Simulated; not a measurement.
Single-point calculation of BaPbO$_{3}$

BaPbO$_{3}$ (10 atoms in the cell), computed with DFT, PBE, plane waves, PAW, no spin polarisation.

The structure derives from an entry of the Crystallography Open Database. The geometry comes from this level: PBE. It belongs to a series of runs on one base structure; here: volume +3%. Figures and captions count atoms from 1; the log counts them from 0 in places.

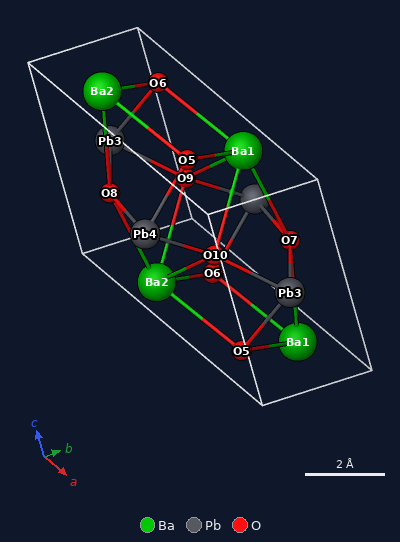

The structure as given in the input (ball-and-stick view of the cell of the calculation, seen slightly off an axis; atoms are numbered from 1 in the order of the input). An atom can appear more than once, as a periodic image.

## The input
```yaml
crystal:
  lattice:
    - [4.3974269256, -4.3686376922, 0.0073986709]
    - [4.3974269256, 4.3686376922, 0.0073986709]
    - [-4.3477952765, 0.0, 4.3905419438]
  atoms:
    - { symbol: Ba, position: [0.7420764187, 0.7420764187, 0.992101601] }
    - { symbol: Ba, position: [0.2579235813, 0.2579235813, 0.007898399] }
    - { symbol: Pb, position: [0.0, 0.5, 0.5] }
    - { symbol: Pb, position: [0.5, 0.0, 0.5] }
    - { symbol: O, position: [0.7062277256, 0.2937722744, 0.0] }
    - { symbol: O, position: [0.2937722744, 0.7062277256, 0.0] }
    - { symbol: O, position: [0.8253139769, 0.8253139769, 0.5751555387] }
    - { symbol: O, position: [0.1746860231, 0.1746860231, 0.4248444613] }
    - { symbol: O, position: [0.2938978622, 0.7061021378, 0.5] }
    - { symbol: O, position: [0.7061021378, 0.2938978622, 0.5] }
kpoints:
  mp_grid: { grid: [4, 4, 6] }
hamiltonian:
  xc: pbe
scf:
  occupations: { method: fixed }
  n_extra_bands: 6
output:
  forces: true
  stress: true
  eigenvalues: true
```

Run on 2 threads of Arm Neoverse V2, 24 GiB of memory available, shared host.

Launch command:
```bash
dft run input.yaml --threads 2 --pin off --max-ram 3686MiB --backend cpu --events-out ev --progress --plain --runs-dir out
```

## Log
```
scf.n_extra_bands = 6 over 42 filled bands (N_el = 84.0): the run solves 48 bands
Engine: dft, aarch64-unknown-linux-gnu
Pseudopotentials: kind: paw
Pseudopotential: Ba, paw, valence charge 10, recommended cutoff 420 eV (normal), Ba.paw
Pseudopotential: Pb, paw, valence charge 14, recommended cutoff 420 eV (normal), Pb.paw
Pseudopotential: O, paw, valence charge 6, recommended cutoff 420 eV (normal), O.paw
Functional definition: PBE
  parameter kappa = 0.804
  parameter beta = 0.06672455060314922
  exchange = pbe_x(kappa = kappa, mu = beta*pi^2/3)
  correlation = pbe_c(beta = beta)
Crystal: 10 atoms, lattice volume = 168.972 Å³
Basis set: ecut = 420 eV, 3315 PW (Γ), exchange–correlation on 90×90×90 points (8 copies of the dense FFT grid, shifted against one another)
Bands: 48, of which v1, the nominal top of the filled ones, is band 42 counted from 1 (41 counted from 0)
Symmetry: 4 space group operations
Space group: C2/m (ITA 12), of the structure as read, at distance tolerance 5.5e-5 Å
k-points: 34 of 96
Non-local potential: Ba, projectors of the file, l = 0: 3, l = 1: 2, l = 2: 2, l = 3: 2
Non-local potential: Pb, projectors of the file, l = 0: 2, l = 1: 2, l = 2: 2, l = 3: 2
Non-local potential: O, projectors of the file, l = 0: 2, l = 1: 2, l = 2: 1
PAW form: soft (Blöchl's): semilocal exchange-correlation on the pseudo side does not see the compensation charge
PAW one-centre angular grid: Ba, 194 points (default); XC on 64 Gauss nodes
PAW one-centre angular grid: Pb, 590 points (default); XC on 64 Gauss nodes
PAW one-centre angular grid: O, 110 points (default); XC on 64 Gauss nodes
Initial density: superposition of atomic densities (neutral atoms: chi_scale 0, normalization atom), corrected by the library's trained network
Initial wavefunctions: pseudopotential atomic-orbital guess
Functional: x = pbe(κ = 0.804, μ = 0.2195149727645171), c = pbe(β = 0.06672455060314922)
SCF iter   1: F=—  HF=-39118.467830 eV  |F-HF|=—  |Δ(HF+E_count)|=         —  Δρ=3.74e-3  dr2=1.63e-2  ethr=1.77e-3  ⟨swp⟩=5.4  Hψ=6473  notcnv=0  defer=134
preconditioner: auto → Resta (q_TF=auto, 2.428 Å⁻¹)  ε∞=4.3  [insulator: Δε(μ)=0.173 eV  Ē_g=14.417 eV  n_scr=50 (ndim 8)  ℏωp=26.2 eV  f_vac=0.002  ε∞_Penn≈4.3]
SCF iter   2: F=—  HF=-39118.466440 eV  |F-HF|=—  |Δ(HF+E_count)|=   1.39e-3  Δρ=2.30e-3  dr2=5.52e-3  ethr=1.94e-5  ⟨swp⟩=3.3  Hψ=3444  notcnv=0  defer=136
SCF iter   3: F=—  HF=-39118.465842 eV  |F-HF|=—  |Δ(HF+E_count)|=   5.98e-4  Δρ=9.60e-4  dr2=9.33e-4  ethr=6.57e-6  ⟨swp⟩=2.2  Hψ=2404  notcnv=0  defer=136
SCF iter   4: F=—  HF=-39118.465921 eV  |F-HF|=—  |Δ(HF+E_count)|=   7.89e-5  Δρ=3.37e-4  dr2=1.40e-4  ethr=1.11e-6  ⟨swp⟩=2.1  Hψ=2112  notcnv=0  defer=136
SCF iter   5: F=—  HF=-39118.465936 eV  |F-HF|=—  |Δ(HF+E_count)|=   1.46e-5  Δρ=8.34e-5  dr2=1.39e-5  ethr=1.67e-7  ⟨swp⟩=2.0  Hψ=2137  notcnv=0  defer=136
SCF iter   6: F=—  HF=-39118.466040 eV  |F-HF|=—  |Δ(HF+E_count)|=   1.04e-4  Δρ=2.61e-5  dr2=1.32e-6  ethr=1.66e-8  ⟨swp⟩=2.0  Hψ=2443  notcnv=0  defer=136
SCF iter   7: F=—  HF=-39118.466040 eV  |F-HF|=—  |Δ(HF+E_count)|=   5.68e-7  Δρ=2.22e-5  dr2=8.51e-7  ethr=1.57e-9  ⟨swp⟩=2.1  Hψ=2858  notcnv=0  defer=136
SCF iter   8: F=—  HF=-39118.466040 eV  |F-HF|=—  |Δ(HF+E_count)|=   8.23e-8  Δρ=8.93e-6  dr2=1.33e-7  ethr=1.01e-9  ⟨swp⟩=2.0  Hψ=2113  notcnv=0  defer=136
SCF iter   9: F=-39118.466040 eV  HF=-39118.466040 eV  |F-HF|=3.97e-9  |Δ(HF+E_count)|=   3.08e-8  Δρ=2.09e-6  dr2=1.03e-8  ethr=1.19e-10  ⟨swp⟩=18.9  Hψ=10429  notcnv=0
SCF 1 converged in 9 iterations: F = -39118.466040 eV  dr2 = 1.03e-8
  greatest PAW one-centre occupation: 0.986 electrons in one spin orbital (limit 2), on the Pb atom at site 3 (counted from 0), in its partial waves of l = 2
```

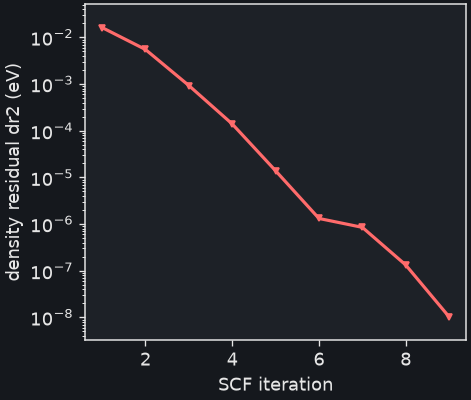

Convergence of the self-consistent field: density residual dr2 against the SCF iteration. The residual falls at every step.

```
SCF converged after 9 iterations
Free energy (F): -39118.466040 eV
Harris-Foulkes:  -39118.466040 eV  (|F-HF|=3.97e-9)
Internal energy: -39118.466040 eV  (E = F + TS)
E sigma→0 (E₀):  -39118.466040 eV
Fermi energy:    8.026582 eV
--- Per-component energies (eV) ---
  E_band       = -108.330373
  E_kinetic    = 1961.188995
  E_local      = -4782.983057  (includes V_loc(G=0)·N_el)
  E_nonlocal   = 1111.360891
  E_hartree    = 1840.493762
  E_xc         = -1213.816520
  E_vxc        = -1093.829475  (∫ρ·V_xc dr)
  E_paw        = -32229.724931  (= ΣΔE_a)
  E_vpaw       = -985.072909  (= ΣTr[D̂ρ^β])
  E_aug_tail   = 0.014280  (compensation charges beyond the density's cutoff)
  E_ewald      = -5804.999461
  E_smearing   = -0.000000  (= −TS)
  E_closure    = -0.000000  (closes the sum)
  Σ components = -39118.466040   (vs F -39118.466040, Δ=0.00e0)
--- Forces (eV/Å), atoms counted from 1 ---
  atom   1  Ba    -0.02291809     0.00000000    -0.02325473
  atom   2  Ba     0.02291809    -0.00000000     0.02325473
  atom   3  Pb     0.00000000     0.00000000     0.00000000
  atom   4  Pb    -0.00000000     0.00000000     0.00000000
  atom   5  O      0.00000000     0.01231959    -0.00000000
  atom   6  O      0.00000000    -0.01231959     0.00000000
  atom   7  O     -0.00201930    -0.00000000    -0.00177510
  atom   8  O      0.00201930     0.00000000     0.00177510
  atom   9  O      0.00000000    -0.01214900     0.00000000
  atom  10  O      0.00000000     0.01214900    -0.00000000
  max |Σ_I F_I| component: 3.47e-18 eV/Å
--- Stress (GPa, compression-positive) ---
       -2.719577       0.000000      -0.108350
        0.000000      -2.568758      -0.000000
       -0.108350      -0.000000      -2.728196
  P = ⅓ Tr σ = -2.6722 GPa (-26.722 kbar)
--- Band table (eV; the first three rows and the last of 34) ---
  k-point 0: bands = ["-16.9367", "-16.8534", "-9.1517", "-9.1316", "-8.7820", "-7.9497", "-7.9165", "-7.8388", "-7.3497", "-7.3490", "-7.1405", "-7.1349", "-7.1261", "-7.0797", "-7.0743", "-7.0622", "-5.2690", "-5.2097", "-2.3921", "-2.2171", "-2.1248", "-2.1202", "-2.0943", "-2.0466", "-0.4963", "4.3431", "4.4475", "4.5606", "4.9248", "6.8941", "6.9043", "6.9447", "7.0534", "7.2131", "7.3898", "7.5745", "7.5824", "7.6714", "7.6968", "7.7056", "7.7210", "7.9507", "8.1913", "12.6609", "13.0150", "13.1282", "13.2283", "13.2800"]
  k-point 1: bands = ["-16.9282", "-16.8595", "-9.1363", "-9.0637", "-8.7150", "-8.3985", "-7.9321", "-7.9075", "-7.3498", "-7.1347", "-7.1261", "-7.1189", "-7.0858", "-7.0814", "-7.0649", "-6.8075", "-5.5357", "-5.2316", "-2.3521", "-2.2026", "-2.1081", "-2.0671", "-2.0333", "-2.0305", "-0.2149", "3.4717", "4.4447", "4.4464", "6.0000", "6.5986", "6.8657", "6.8716", "6.9136", "7.0905", "7.2923", "7.3933", "7.4869", "7.5607", "7.6292", "7.6615", "7.7319", "7.7988", "8.5075", "12.4169", "13.2528", "13.2601", "13.4471", "13.9013"]
  k-point 2: bands = ["-16.9111", "-16.8719", "-9.1131", "-9.0515", "-8.8789", "-8.3291", "-7.9560", "-7.9380", "-7.3503", "-7.1258", "-7.1085", "-7.1039", "-7.0961", "-7.0956", "-7.0671", "-6.2655", "-6.2628", "-5.1903", "-2.2563", "-2.1374", "-2.0432", "-2.0197", "-2.0135", "-1.9312", "0.5351", "2.8147", "4.3978", "4.4342", "5.5949", "6.1845", "6.3486", "6.6704", "6.8599", "7.0533", "7.1293", "7.2097", "7.4306", "7.4350", "7.5381", "7.5591", "7.7600", "7.9193", "9.5812", "12.0697", "13.7672", "14.0070", "14.0900", "14.6313"]
  k-point 33: bands = ["-16.9021", "-16.8784", "-9.1010", "-9.0718", "-9.0537", "-8.0362", "-7.9513", "-7.8547", "-7.3504", "-7.1223", "-7.1054", "-7.1050", "-7.1021", "-7.0967", "-7.0676", "-6.7978", "-6.0674", "-5.1694", "-2.1920", "-2.0785", "-2.0371", "-2.0280", "-1.9787", "-1.8933", "1.1023", "2.6153", "4.3716", "4.3938", "4.7804", "6.0286", "6.2808", "6.5354", "6.9121", "6.9353", "7.1090", "7.1528", "7.3935", "7.4248", "7.4537", "7.4584", "7.7557", "8.0263", "10.4399", "11.9531", "13.9524", "14.4435", "14.6140", "14.9925"]
```

## Key numbers

- outcome: converged
- space group (tolerance 0.01 Å): Imma (74)
- electrons treated: 84
- free energy: −39118.4660 eV
- Fermi energy: 8.027 eV
- gap on the k-point mesh: 0.16 eV
- pressure: −2.67 GPa
- largest force (length of the vector): 0.033 eV/Å
- wall time: 9 s (CPU time 18 s)
- peak memory: 0.57 GiB

## Notes

Spin–orbit coupling is left out, which matters for Pb.
